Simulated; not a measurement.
# The antisite S_Cd in CdS (P6_3mc) at charge +1, part 2 of 2

Aim: the structure, spin and electronic states of S_Cd in CdS (P6_3mc) with charge +1. The model is a cell of 72 host atoms with 1 Cd taken out and 1 S put in.

Plane-wave PAW DFT, r2SCAN; relaxation and single points of a defect supercell at fixed charge in a uniform background.

So far: The structure; Relaxing the atoms, r2SCAN.

## Step 2: Relaxing the atoms, r2SCAN (continued)

Level of this step: plane-wave PAW DFT, r2SCAN; relaxation of all atoms of a defect supercell at fixed charge in a uniform background; PAW set soft_1.

Relaxation path:

```
step  energy less that of the first step (eV)  largest force component (eV/Å)
   1                                   0.0000                          0.7887
   2                                  -0.8158                          1.3238
   3                                  -1.1732                          0.5501
   4                                  -1.2947                          0.7227
   5                                  -1.3781                          0.2528
   6                                  -1.5032                          0.6154
   7                                  -1.4636                          0.5763
   8                                  -1.5649                          0.3232
   9                                  -1.5977                          0.0732
  10                                  -1.6027                          0.0256
  11                                  -1.6032                          0.0175
```

Relaxation step 7 was tried and not accepted.

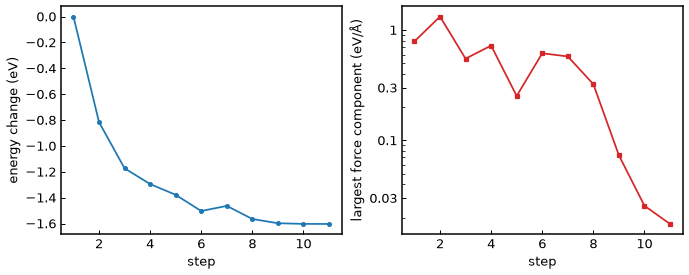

Energy and largest force along the relaxation.

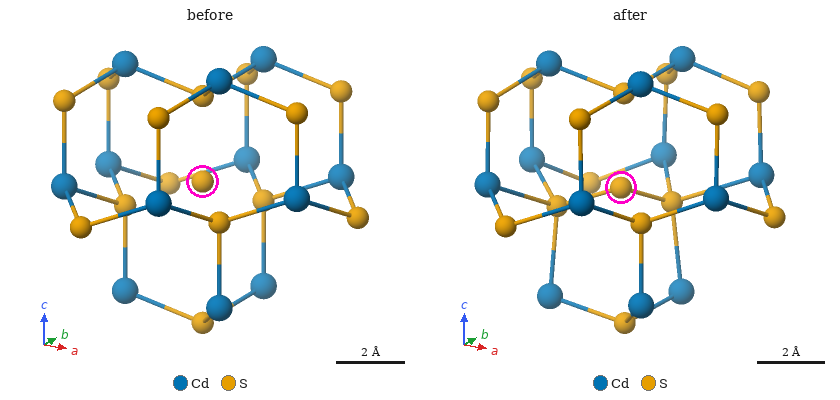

Before and after: the atoms that start within 5 Å of the centre. S38, which moves most, is ringed if it is among them.

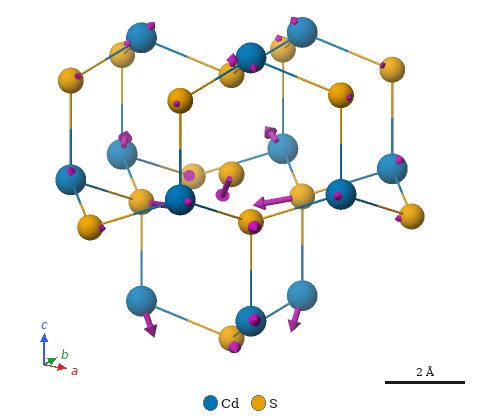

Displacements in the relaxation from the typed sites near the centre, exaggerated, the mean shift taken out; the longest in the cell stands for 0.46 Å.

The atoms that moved most (Å, from the sites as typed, ahead of the random displacement, the mean shift of all atoms taken out):

```
atom      dx      dy      dz  length
 S38  -0.331   0.185  -0.256   0.458
 S43  -0.266  -0.234  -0.071   0.362
 S11   0.060   0.340  -0.073   0.353
 Cd9   0.065   0.047  -0.223   0.237
Cd41  -0.009  -0.083  -0.219   0.235
Cd14  -0.125   0.148   0.111   0.224
Cd46  -0.189   0.027   0.110   0.220
 S35   0.137  -0.081  -0.023   0.161
```

The largest force component ends at 0.0175 eV/Å, within the tolerance of 0.02 eV/Å. The energy fell by 1.60 eV, counted from the randomly displaced start.

Neighbours of S38 at the end:

```
atom  distance (Å)
 S43         2.089
 S11         2.092
 S40         2.957
 S35         3.004
Cd46         3.972
Cd14         3.975
 Cd9         3.983
Cd41         3.983
```

Among the atoms that came to bonding distance: S11–S38 2.09 Å (from 2.54); S43–S38 2.09 Å (from 2.54).

## Step 3: Single point

The relaxed structure is kept and the sampling changed to a 2×2×2 shifted mesh. This run also reports how far each state near the gap is spread, and the spin density at the nuclei.

The sampling is now a 2×2×2 shifted mesh.

Input file qp1_M1.point/input.yaml:

```yaml
crystal:
  checkpoint: "../qp1_M1.relax.run"
  host: checkpoint
total_charge: 1
basis:
  ecutwfc: 500
  xc_grid: 2
hamiltonian:
  xc: r2scan
  pseudopotentials: { kind: paw, paw: { folder: soft_1 } }
kpoints:
  mp_grid: { grid: [2, 2, 2], shift: [0.5, 0.5, 0.5] }
magnetization:
  spin_polarized: true
  initial_magnetization: 1
  spin_locking: { lock_magnetization: hard }
scf:
  occupations: { method: fermi_dirac, width: 0.01 }
  max_iter: 80
output:
  forces: true
  eigenvalues: true
  charged_corrections:
    epsilon: [6.29, 6.29, 6.38]
    static_epsilon: [9.82, 9.82, 10.49]
    defect_position: [0.444444, 0.555556, 0.500053]
  eigenstates: { localisation: true }
  populations: true
  efg: {}
checkpoint:
  read: "../qp1_M1.relax.run"
  write: "../qp1_M1.point.run"
  compress: false
  write_wavefunctions: false
  write_every: 100000
```

Launch:

```console
$ dft run input.yaml --threads 6 --pin off --max-ram 37683MiB --backend cuda --events-out ev --progress --plain --runs-dir out
```

Numbers of over 12 decimals in the logs are rounded to 6 here.

Log:

```text
[...]
crystal.checkpoint: the structure is that of <dir>, a `relax` run, at its step 11: its result, under r2scan at a charge of 1 e; 72 atoms read, 0 with a starting moment; crystal.structure_sha256 for this input is
Cd: output.efg is read without spin–orbit coupling, which moves field gradients at and beside such atoms by some per cent and up to a factor of two; PAW files take it under magnetization.noncollinear and magnetization.spin_orbit
[...]
concurrent solve slots: 4 of 6 are kept, ahead of what memory takes: no pass of the eigensolver takes more rounds on 4
[...]
GPU FFT provider: cuFFT
GPU libraries: cuBLAS 13.8.2, cuFFT 12.4.0, cuSOLVER 12.3.4
Crystal: 72 atoms, lattice volume = 1829.072 Å³
Basis set: ecut = 500 eV, 46549 PW (Γ), exchange–correlation on 192×192×200 points (8 copies of the dense FFT grid, shifted against one another)
Bands: 554, of which v1, the nominal top of the filled ones, is band 461 counted from 1 (460 counted from 0)
Symmetry: 1 space group operations
[...]
k-points: 4 of 8 (time reversal used)
[...]
Stability of the state it starts from, as read at its close in the collinear treatment: not read, because the mixer in use, unlike msr1, does not test its closes by its own steps (another_mixer); its run was given moments
Starting moments: Σ|m| = 1 μB on 72 of 72 sites; this step starts from the density that it was given
[...]
GPU buffer pool allocated for 921600 grid points (all kernels)
[...]
SCF iter  12: F=-322964.819617 eV  HF=-322964.819617 eV  |F-HF|=7.63e-9  |Δ(HF+E_count)|=   1.53e-8  Δρ=3.88e-7 (↑2.79e-7 ↓3.88e-7)  dr2=8.98e-9  dr2_τ=8.26e-11  dr2_m=4.42e-10  M=1.000 μB ∫|m|=1.173 μB  ethr=1.95e-12  ⟨swp⟩=3.5  Hψ=10982  notcnv=0
SCF 1 converged in 12 iterations: F = -322964.819617 eV  dr2 = 8.98e-9
[...]
this state was not tested for a lower state beside it, because the mixer in use, unlike msr1, does not test its closes by its own steps (another_mixer; see scf.mixing.algorithm and scf.lower_state_search)
SCF converged after 12 iterations
Magnetization: 1.0000 μB (461.0000 up, 460.0000 down)
Absolute magnetization: 1.1743 μB (∫|ρ↑−ρ↓|, with the PAW one-centre terms)
[...]
Per-site moments (μB) at R_I (Å): [(4.5988578329522395e-5, 1.041201), (0.000330948, 1.045614), (0.000258796, 1.033158), [... 69 left out ...]
Free energy (F): -322964.819617 eV
[...]
Internal energy: -322964.819617 eV  (E = F + TS)
E sigma→0 (E₀):  -322964.819617 eV
Fermi energy:    6.715712 (↑ 7.240257, ↓ 6.627187) eV
[...]
--- Forces (eV/Å), atoms counted from 1 ---
  atom   1  Cd    -0.01755246     0.00792287     0.02244596
  atom   2  Cd     0.01790662    -0.00577575     0.01248666
  [... 3 atoms left out ...]
  atom   6  Cd     0.01352326    -0.01413318     0.01388233
  [... 4 atoms left out ...]
  atom  11  S      0.01174782     0.01264854    -0.00255346
  [... 1 atom left out ...]
  atom  13  Cd    -0.02179690     0.01212896     0.00456759
  [... 21 atoms left out ...]
  atom  35  S     -0.00368037     0.00106233    -0.01812674
  [... 1 atom left out ...]
  atom  37  Cd    -0.01666179     0.00573486     0.00912638
  atom  38  S     -0.01263061     0.00330041    -0.00284316
  [... 1 atom left out ...]
  atom  40  S      0.01445824    -0.00219439    -0.00494073
  [... 2 atoms left out ...]
  atom  43  S     -0.00546557    -0.01225720    -0.00328486
  [... 1 atom left out ...]
  atom  45  Cd    -0.01971380     0.00382087     0.00397784
  [... 24 atoms left out ...]
  atom  70  Cd     0.02293681    -0.00654803     0.01221682
  [... 2 atoms left out ...]
  max |Σ_I F_I| component: 1.32e-2 eV/Å
--- PAW observables at the nuclei: V_zz in 10²¹ V/m², potentials from the cell's mean, atoms counted from 1 ---
  [... 10 lines on atoms farther from the defect left out ...]
  atom   6  Cd V_zz =   +14.877406   η = 0.3055   by run symmetry: allowed
            electrostatic potential = -7703.550915 V   contact ρ = 1092709.691156 e/Å³   contact ρ_s (e/Å³): all electrons -0.007925, valence -0.006691
  [... 8 lines on atoms farther from the defect left out ...]
  atom  11  S  V_zz =   +20.482070   η = 0.1587   by run symmetry: allowed
[...]
atom  13  Cd V_zz =    -2.962865   η = 0.6607   by run symmetry: allowed
[...]
atom  35  S  V_zz =    -2.410209   η = 0.2107   by run symmetry: allowed
[...]
atom  37  Cd V_zz =    +1.978971   η = 0.4007   by run symmetry: allowed
[...]
atom  38  S  V_zz =   -20.314284   η = 0.6286   by run symmetry: allowed
[...]
atom  40  S  V_zz =    +1.096785   η = 0.7208   by run symmetry: allowed
[...]
atom  43  S  V_zz =   +20.567976   η = 0.1687   by run symmetry: allowed
[...]
atom  45  Cd V_zz =    -2.916365   η = 0.6466   by run symmetry: allowed
[...]
atom  70  Cd V_zz =   +15.566400   η = 0.2832   by run symmetry: allowed
[...]
F Makov-Payne    = n/a  (the rows are of the electrons' constant alone; dft place-levels tells what screens the charge)
[...]
--- Band table (eV; the first three rows and the last of 8) ---
[...]
[... further k-points left out ...]
--- Löwdin populations: 72 sites ---
  site symbol       q [e]    m [muB]
     0     Cd     18.6953     0.0000
     1     Cd     18.6993     0.0001
  [... 3 atoms left out ...]
     5     Cd     18.7154    -0.0000
  [... 4 atoms left out ...]
    10      S      6.5333     0.0508
  [... 1 atom left out ...]
    12     Cd     18.6950    -0.0009
  [... 21 atoms left out ...]
    34      S      7.0055     0.1669
  [... 1 atom left out ...]
    36     Cd     18.6942     0.0022
    37      S      5.6467     0.3596
  [... 1 atom left out ...]
    39      S      6.9658     0.2461
  [... 2 atoms left out ...]
    42      S      6.5310     0.0512
  [... 1 atom left out ...]
    44     Cd     18.6949    -0.0008
  [... 24 atoms left out ...]
    69     Cd     18.7164    -0.0000
  [... 2 atoms left out ...]
  spilling = 0.007049 (of n_electrons = 921.000000)
```

It took 43 s on 1 × NVIDIA H100 80GB HBM3 with 6 threads of AMD EPYC 7R13 (Zen 3), shared host; peak memory 5.9 GiB.

In the SCF lines HF is the Harris–Foulkes energy and dr2 the Hartree energy of the density residual, in eV; the loop may stop once dr2 is under the threshold and the program's other checks hold. Hψ counts applications of the Hamiltonian.

Under r2SCAN at a 2×2×2 shifted mesh the largest force component on this structure is 0.04 eV/Å.

States next to the filling edge at the first k-point, on the run's own zero (eigenstates.tsv). The participation number counts the atoms that a state is spread over, of 72; bands count from 0.

```
spin  band  energy (eV)  occupation  participation  largest share on  share
down   454        5.796        1.00           39.2               S15   0.05
down   455        5.828        1.00           45.8               S71   0.04
down   456        5.854        1.00           37.5               S20   0.05
down   457        5.973        1.00           43.5               S35   0.06
down   458        6.024        1.00           41.2               S40   0.05
down   459        6.249        1.00            6.1               S35   0.32
down   460        7.013        0.00            6.3               S38   0.30
down   461        8.572        0.00            5.2               S38   0.32
down   462        8.858        0.00           54.9              Cd70   0.05
down   463        9.293        0.00           16.9               S38   0.18
down   464        9.473        0.00           43.6               Cd6   0.07
  up   455        5.814        1.00           44.9               S39   0.04
  up   456        5.842        1.00           39.4               S35   0.05
  up   457        5.911        1.00           22.0               S40   0.15
  up   458        5.989        1.00           35.2               S35   0.10
  up   459        6.022        1.00           36.0               S35   0.09
  up   460        6.429        1.00            8.0               S38   0.23
  up   461        8.397        0.00            4.9               S38   0.33
  up   462        8.841        0.00           52.5              Cd70   0.05
  up   463        9.247        0.00           15.5               S38   0.19
  up   464        9.464        0.00           42.7              Cd70   0.07
  up   465        9.580        0.00           52.8               S38   0.05
```

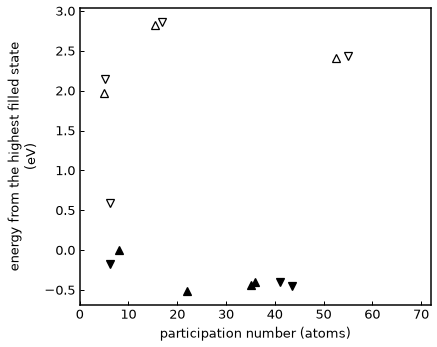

States next to the filling edge at the first k-point: energy against spread. Filled marks are occupied, open marks empty; triangles up and down are the spins.

Under r2SCAN at the first k-point of a 2×2×2 shifted mesh, the highest filled state is spin up, spread over 8 of 72 atoms, and the lowest empty one, 0.58 eV above it, is spin down, spread over 6 of 72 atoms.

Löwdin populations of the atoms near the centre, and their excess over far atoms of the same element, which can also hold differences between inequivalent host sites (the log counts sites from 0):

```
atom  distance from the centre (Å)  electrons  excess
 S38                          0.46      5.647  -1.459
 S43                          2.36      6.531  -0.575
 S11                          2.38      6.533  -0.573
 S40                          2.68      6.966  -0.140
 S35                          2.70      7.005  -0.101
Cd37                          4.16     18.694  -0.003
Cd45                          4.18     18.695  -0.003
 Cd6                          4.18     18.715   0.018
```

The largest moments in the atoms' spheres: S38 0.21, S40 0.17, S35 0.11, S43 0.03, S11 0.03, S39 0.01 μB.

Isotropic hyperfine couplings from the contact spin densities (Fermi contact term with core polarisation, no dipolar part), the largest:

```
atom  isotope  distance from the centre (Å)  contact spin density (e/Å³)  A (MHz)
 S40      33S                          2.68                        0.940     47.9
Cd13    111Cd                          4.18                       -0.291     41.0
Cd45    111Cd                          4.18                       -0.289     40.8
Cd41    111Cd                          4.28                        0.279    -39.4
 Cd9    111Cd                          4.29                        0.274    -38.7
 S35      33S                          2.70                        0.686     34.9
 S38      33S                          0.46                        0.623     31.7
Cd33    111Cd                          4.21                       -0.214     30.2
Cd46    111Cd                          4.28                        0.209    -29.5
Cd14    111Cd                          4.30                        0.203    -28.6
```

From the caveats of place-levels on the r2SCAN run of this state at a 2×2×2 shifted mesh, each cut to its opening words:

- charge +1 (1 μB): flagged: stability check not made

## Step 4: Summary of results

* charge: +1
* total moment: 1.00 μB, locked in the input
* energy gained in the first finished relaxation of this state as set up: 1.60 eV, from the randomly displaced start
* largest displacement from the ideal sites: 0.46 Å
* neighbours of S38: S 2.09, S 2.09, S 2.96, S 3.00, Cd 3.97, Cd 3.97, Cd 3.98, Cd 3.98 Å
* correction by place-levels, image charge and alignment (r2SCAN): 0.04 eV
* move of S38 off its site: 0.46 Å
* highest filled state at the first k-point: spin up, spread over 8 of 72 atoms
* lowest empty state at the first k-point: 0.58 eV above it, spin down, spread over 6 of 72 atoms
* largest moment in an atom's sphere: 0.21 μB on S38
* largest contact hyperfine coupling: 48 MHz (33S, S40)

In words: At charge +1 the cell relaxes by 1.60 eV from its start (a figure that depends in part on that start) in its first finished relaxation; after the last one (r2SCAN) atoms stand up to 0.46 Å from the ideal sites; at the first k-point the highest filled state is spread over 8 of 72 atoms and the lowest empty one lies 0.58 eV above it. place-levels (r2SCAN) holds charge +1 at 1 μB, and puts (+2/+1) at -0.11 eV and (+1/0) at 0.41 eV above the valence top, with a gap of 1.63 eV. The energy fell by 1.603 eV from the randomly displaced start; against the sites as typed, S38 ends farthest off, by 0.46 Å, once the mean shift is taken out. Against a neutral run at the same places, place-levels reads the difference in charge as narrow (1.41 Å where it is widest against the cell, wide from 2.34 Å); the carrier so read can be that of either run. What this leaves open: r2SCAN makes the gap too small and tends to spread out bound carriers; spin–orbit coupling, which can matter with heavy atoms, is left out.

[Logs are printed without paths, hosts, clocks, repeated set-up lines and the standing remarks that a program may print on its own settings, such as how far it seeks lower states.]

[Hosts, paths, dates, database ids (printed as entryN), source tags and the programs' standing remarks are cut or masked in the printed files.]

[A defect's name tells the site on which it was built; relaxed atoms can leave that site.]

[For some hosts the program warned that the k-mesh of the response run may be too coarse for force constants and the static dielectric constant; such warnings are not shown here.]
